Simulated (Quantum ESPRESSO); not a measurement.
## CaO (Lime): from Born charge to LO-TO splitting

Wanted: the LO mode of CaO (Lime) from the TO mode and the field response.

Program: Quantum ESPRESSO 7.5. Level of theory: DFT LDA, scalar-relativistic, plane waves, PseudoDojo norm-conserving pseudopotentials. Results are calculated unless marked as measured.

## 1. The relaxed structure

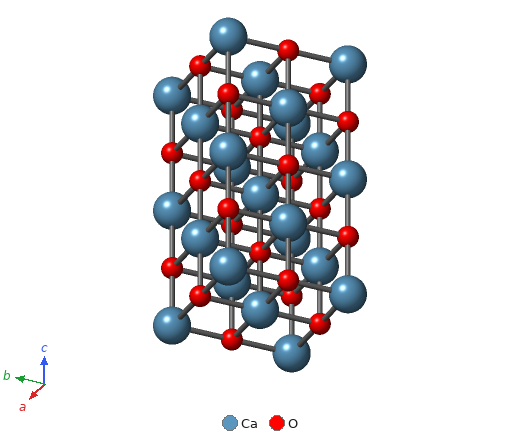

The cell as given, from a free direction (calcium blue, oxygen red). 1×1×2 cells are drawn. This picture shows the conventional cell, with its axes. Some periodic images of atoms are drawn too.

This is the cell after its relaxation at this level of theory, not the database cell from which that began.

## 2. What the response run gave

A linear-response run on the relaxed cell, with the response to an electric field; only its zone-centre results are used. Cutoff 84 Ry, k mesh 8×8×8.

The log of the run:

```text
[banners, grids, parts of the stress and lines that vanish by symmetry left out]
Program PHONON v.7.5
     Reading xml data from directory:

[...]
Exchange-correlation= PW
                           (   1   4   0   0   0   0   0)
[...]
(   8 q-points):
[...]
kinetic-energy cut-off    =      84.0000  Ry
     charge density cut-off    =     336.0000  Ry
     convergence threshold     =      1.0E-18
[...]
Exchange-correlation= PW
                           (   1   4   0   0   0   0   0)
[...]
q = (   0.0000000   0.0000000   0.0000000 )
     49 Sym.Ops. (with q -> -q+G )
     G cutoff =  672.5658  (  18197 G-vectors)     FFT grid: ( 40, 40, 40)
     number of k points=    29
[...]
Mode symmetry, O_h (m-3m)  point group:
[...]
Dielectric constant
[...]
End of electric fields calculation
          Dielectric constant in cartesian axis
          (       3.869319635      -0.000000000       0.000000000 )
          (       0.000000000       3.869319635       0.000000000 )
          (       0.000000000      -0.000000000       3.869319635 )
          Effective charges (d Force / dE) in cartesian axis without acoustic sum rule applied (asr)
           atom    1  Ca    Mean Z*:        2.37862
      Ex  (        2.37862       -0.00000        0.00000 )
      Ey  (       -0.00000        2.37862       -0.00000 )
      Ez  (       -0.00000       -0.00000        2.37862 )
           atom    2  O     Mean Z*:       -2.37852
      Ex  (       -2.37852       -0.00000       -0.00000 )
      Ey  (       -0.00000       -2.37852       -0.00000 )
      Ez  (       -0.00000        0.00000       -2.37852 )
          Effective charges Sum: Mean:        0.00009
[...]
Effective charges (d Force / dE) in cartesian axis with asr applied:
           atom    1  Ca    Mean Z*:        2.37857
[...]
atom    2  O     Mean Z*:       -2.37857
[...]
Representation #   1 modes #   1   2   3
[...]
End of self-consistent calculation
     Convergence has been achieved
     Representation #   2 modes #   4   5   6
[...]
End of self-consistent calculation
     Convergence has been achieved
[...]
Dielectric constant in cartesian axis
          (       3.869319635      -0.000000000       0.000000000 )
          (       0.000000000       3.869319635       0.000000000 )
          (       0.000000000      -0.000000000       3.869319635 )
          Effective charges (d Force / dE) in cartesian axis without acoustic sum rule applied (asr)
           atom    1  Ca    Mean Z*:        2.37862
[...]
Mode symmetry, C_s (m)     point group:
[...]
q = (    0.750000000  -0.250000000   0.750000000 )
[...]
Mode symmetry, C_s (m)     point group:
     freq (   1-   1) =        200.1  [cm-1]   --> A''
     freq (   2-   2) =        236.6  [cm-1]   --> A'
     freq (   3-   3) =        318.4  [cm-1]   --> A''
     freq (   4-   4) =        320.3  [cm-1]   --> A'
     freq (   5-   5) =        342.4  [cm-1]   --> A'
     freq (   6-   6) =        439.7  [cm-1]   --> A'
[...]
Mode symmetry, C_2v (mm2)  point group:
[...]
q = (    0.500000000   0.000000000   0.500000000 )
[...]
Mode symmetry, C_2v (mm2)  point group:
     freq (   1-   1) =        187.2  [cm-1]   --> B_1  D_3  S_3
     freq (   2-   2) =        226.6  [cm-1]   --> B_2  D_4  S_4
     freq (   3-   3) =        307.7  [cm-1]   --> A_1  D_1  S_1
     freq (   4-   4) =        323.8  [cm-1]   --> B_1  D_3  S_3
     freq (   5-   5) =        332.5  [cm-1]   --> B_2  D_4  S_4
     freq (   6-   6) =        479.6  [cm-1]   --> A_1  D_1  S_1
[...]
Mode symmetry, D_4h(4/mmm) point group:
[...]
Convergence has been achieved
[...]
Convergence has been achieved
[...]
Convergence has been achieved
[...]
Convergence has been achieved
[...]
q = (    0.000000000  -1.000000000   0.000000000 )
[...]
freq (    5) =       9.431085 [THz] =     314.587149 [cm-1]
     freq (    6) =      11.796551 [THz] =     393.490593 [cm-1]
[...]
Mode symmetry, D_4h(4/mmm) point group:
     freq (   1-   2) =        205.3  [cm-1]   --> E_u  X_5' M_5'
     freq (   3-   3) =        312.0  [cm-1]   --> A_2u X_4' M_4'
     freq (   4-   5) =        314.6  [cm-1]   --> E_u  X_5' M_5'
     freq (   6-   6) =        393.5  [cm-1]   --> A_2u X_4' M_4'
[...]
Mode symmetry, D_2d (-42m) point group:
[...]
Representation #   1 mode #   1
[...]
Convergence has been achieved
     Representation #   2 mode #   2
[...]
Convergence has been achieved
     Representation #   3 modes #   3   4
[...]
End of self-consistent calculation
     Convergence has been achieved
     Representation #   4 modes #   5   6
[...]
End of self-consistent calculation
     Convergence has been achieved
[...]
q = (   -0.500000000  -1.000000000   0.000000000 )
[...]
freq (    1) =       7.533973 [THz] =     251.306299 [cm-1]
     freq (    2) =       8.277391 [THz] =     276.104052 [cm-1]
     freq (    3) =       8.277391 [THz] =     276.104052 [cm-1]
     freq (    4) =      10.590068 [THz] =     353.246651 [cm-1]
     freq (    5) =      10.590068 [THz] =     353.246651 [cm-1]
     freq (    6) =      11.188639 [THz] =     373.212835 [cm-1]
[...]
Mode symmetry, D_2d (-42m) point group:
     freq (   1-   1) =        251.3  [cm-1]   --> B_2  X_3  W_2
     freq (   2-   3) =        276.1  [cm-1]   --> E    X_5  W_3
     freq (   4-   5) =        353.2  [cm-1]   --> E    X_5  W_3
     freq (   6-   6) =        373.2  [cm-1]   --> A_1  X_1  W_1

   JOB DONE.
```

```tsv
quantity	value
cell volume Ω (Å³)	26.024
mass of Ca (u)	40.078
mass of O (u)	15.999
Born charge of Ca, raw (e)	2.379
Born charge of O, raw (e)	-2.378
ε∞	3.869
ω(TO) after the sum rule (cm⁻¹)	290.9
```

## 3. The calculation

The charges must sum to zero over the cell; taking off their mean, 0.000 e, leaves Z* = 2.379 e on Ca. In the polar mode Ca moves against O, so the reduced mass is μ = 40.08 × 16.00 / 56.08 = 11.434 u.

A longitudinal wave builds up a field that adds to the restoring force: ω(LO)² = ω(TO)² + 4π Z*² / (μ Ω ε∞), in Hartree atomic units. With μ = 20844 electron masses and Ω = 175.62 bohr³ the second term is 5.0194e-06 Ha², or 241782 cm⁻² (1 Ha = 219474.6 cm⁻¹).

So ω(LO) = √(84623 + 241782) = 571.3 cm⁻¹, and by the Lyddane-Sachs-Teller relation ε₀ = ε∞ (ω(LO)/ω(TO))² = 14.92.

## 4. Check against the program

The analysis program adds the same non-analytic term to the full matrix, here for q along (1 0 0).

The log of the run:

```text
[banner, memory and clock lines left out]
Program DYNMAT v.7.5

     Reading Dynamical Matrix from file x.dyn1
     ...Force constants read
     ...epsilon and Z* read

     Polarizability (A^3 units)
     multiply by 0.511132 for Clausius-Mossotti correction
         5.942174    0.000000    0.000000
        -0.000000    5.942174   -0.000000
         0.000000    0.000000    5.942174

     IR activities are in (D/A)^2/amu units

# mode   [cm-1]    [THz]      IR
    1      0.00    0.0000    0.0000
    2      0.00    0.0000    0.0000
    3      0.00    0.0000    0.0000
    4    290.90    8.7211   11.4153
    5    290.90    8.7211   11.4153
    6    571.32   17.1278   11.4153
```

ε₀ comes from the program's run without a direction of q.

```tsv
quantity	by hand	program
ω(LO) (cm⁻¹)	571.3	571.3
ε₀	14.92	14.92
```

## 5. What came out

| Property | Result |
| --- | --- |
| TO mode | 290.9 cm⁻¹ |
| LO mode | 571.3 cm⁻¹ |
| static dielectric constant | 14.92 |

The LO mode of CaO (Lime) lies at 571 cm⁻¹, 280 cm⁻¹ above the TO mode; the formula meets the program within 0.1 cm⁻¹, as it must for a cubic crystal with one polar mode. ω(LO)² − ω(TO)² goes with Z*²/ε∞: an error of 5 % in ε∞ would move the LO mode by 10.2 cm⁻¹, and semilocal functionals tend to overestimate ε∞. These are harmonic values at zero temperature, at the volume of this functional, for the structure held cubic; stability elsewhere in the zone is no part of this calculation.

Wall times in the study that this comes from, which may hold more runs than are used here (LDA, CaO, 2 atoms, k-mesh 8×8×8, cutoff 84 Ry), on shared hosts:

| program | run | q-mesh | hardware | runs | wall time |
| --- | --- | --- | --- | --- | --- |
| Quantum ESPRESSO's pw.x | SCF | – | 4 MPI ranks of Arm Neoverse V1 | 1 | 6.7 s |
| Quantum ESPRESSO's ph.x | phonons by linear response | 4×4×4 | 4 MPI ranks of Arm Neoverse V1 | 1 | 33 min |
| Quantum ESPRESSO's dynmat.x | zone-centre modes, IR and Raman | – | 1 thread of Arm Neoverse V1 | 2 | 0.46 s each |

Each time is that of one step. Some steps read the files of earlier runs, which need not all be listed here.

[Host names and launcher messages were left out of these logs when they were recorded.]

[Logs are printed without paths, hosts, clocks, repeated set-up lines and the standing remarks that a program may print on its own settings, such as how far it seeks lower states.]

[Hosts, paths, dates, database ids (printed as entryN), source tags and the programs' standing remarks are cut or masked in the printed files.]
